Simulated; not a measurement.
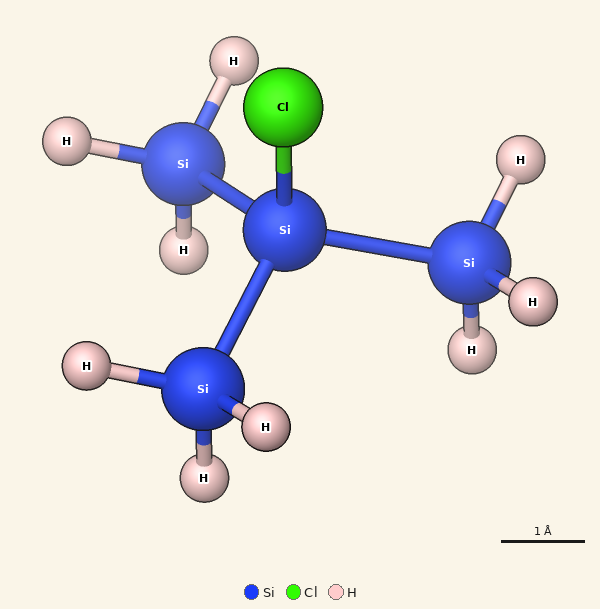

The input geometry (ball-and-stick view, seen at a tilt).

**Run report: Si$_{4}$H$_{9}$Cl, single-point calculation**

The run: single-point calculation of Si$_{4}$H$_{9}$Cl. Method and program: RKS PBE-QIDH (frozen core)/def2-TZVPP.

The geometry comes from this level: PBE0-D4/def2-TZVP.

What the program printed:
```
Functional definition: PBE-QIDH
  name "PBE-QIDH"
  cite "Brémond, Sancho-García, Pérez-Jiménez & Adamo, J. Chem. Phys. 141, 031101 (2014) doi:10.1063/1.4890314"
  cite "Perdew, Burke & Ernzerhof, Phys. Rev. Lett. 77, 3865 (1996) doi:10.1103/PhysRevLett.77.3865"
  parameter a = 3^(-1/3)
  parameter c = 1/3
  exchange = (1 - a)*pbe_x + a*exact_x
  correlation = (1 - c)*pbe_c + c*(mp2_os + mp2_ss)
1900 factors; integrals over basis functions are off by at most 8.2e-4 eV
mean field evaluation 1: about -44144.6579 eV, gradient 1.5e1 eV
mean field evaluation 2: about -44144.9304 eV, gradient 1.5e1 eV
mean field evaluation 4: about -44146.0643 eV, gradient 2.9e0 eV
mean field evaluation 8: about -44146.0875 eV, gradient 9.8e-2 eV
mean field evaluation 16: about -44146.0875 eV, gradient 2.2e-5 eV
mean field -44146.08751799 eV, -1622.3387929934 hartree, gradient 1.2e-6 eV, S^2 0.000000; 0 other end points of the search recorded, 0 dependent functions left out
25 core orbitals not correlated: weight in the atoms' cores, before any rotation towards them, 1.000 or more for the frozen orbitals, at most 0.000 for the correlated occupied ones
reference -44146.08753658 eV, -1622.3387936764 hartree; 16, 16 occupied and 295, 295 virtual orbitals, 1900 factors
second order -21.61472579 eV of doubles, -0.00000000 eV of singles
Total energy: -44153.29244517 eV, -1622.6035691836 hartree
```

The run was set up as follows.

Input:
```yaml
crystal:
  periodic: [false, false, false]
  atoms:
    - {symbol: Si, position_ang: [-0.515917, -0.108831, -0.413601]}
    - {symbol: Si, position_ang: [-1.042725, -0.533262, 1.825522]}
    - {symbol: Si, position_ang: [1.723201, -0.617523, -0.860363]}
    - {symbol: Si, position_ang: [-1.942308, -1.282911, -1.848481]}
    - {symbol: Cl, position_ang: [-0.791638, 1.927913, -0.762609]}
    - {symbol: H, position_ang: [-2.459242, -0.173160, 2.096945]}
    - {symbol: H, position_ang: [-0.847087, -1.983932, 2.095654]}
    - {symbol: H, position_ang: [-0.153332, 0.253892, 2.719507]}
    - {symbol: H, position_ang: [1.942765, -2.068461, -0.611097]}
    - {symbol: H, position_ang: [2.045074, -0.312417, -2.279206]}
    - {symbol: H, position_ang: [2.616339, 0.170689, 0.028818]}
    - {symbol: H, position_ang: [-1.605217, -0.982525, -3.264866]}
    - {symbol: H, position_ang: [-3.356525, -0.906783, -1.586930]}
    - {symbol: H, position_ang: [-1.771414, -2.741399, -1.604668]}
basis:
  gaussian: {orbitals: def2-TZVPP}
hamiltonian: {xc: {name: PBE-QIDH}}
```

Command:
```bash
dft run in.yaml --threads 4 --pin off --events-out ev --progress --plain --max-ram 66560MiB --backend cuda --devices 0, --max-vram 37GiB
```

Key numbers:

```tsv
quantity	value
outcome	converged
total energy	−44153.2924 eV
mean-field energy	−44146.0875 eV
SCF solution under orbital rotations	stable
hardware	4 CPU threads and a GPU, shared host
wall time	4.5 s (CPU time 4.7 s)
peak memory	1.4 GiB
```

Hardware: one NVIDIA H100 GPU, with 4 threads of AMD EPYC 7R13. The machine and GPU were shared, and the program was a development build.
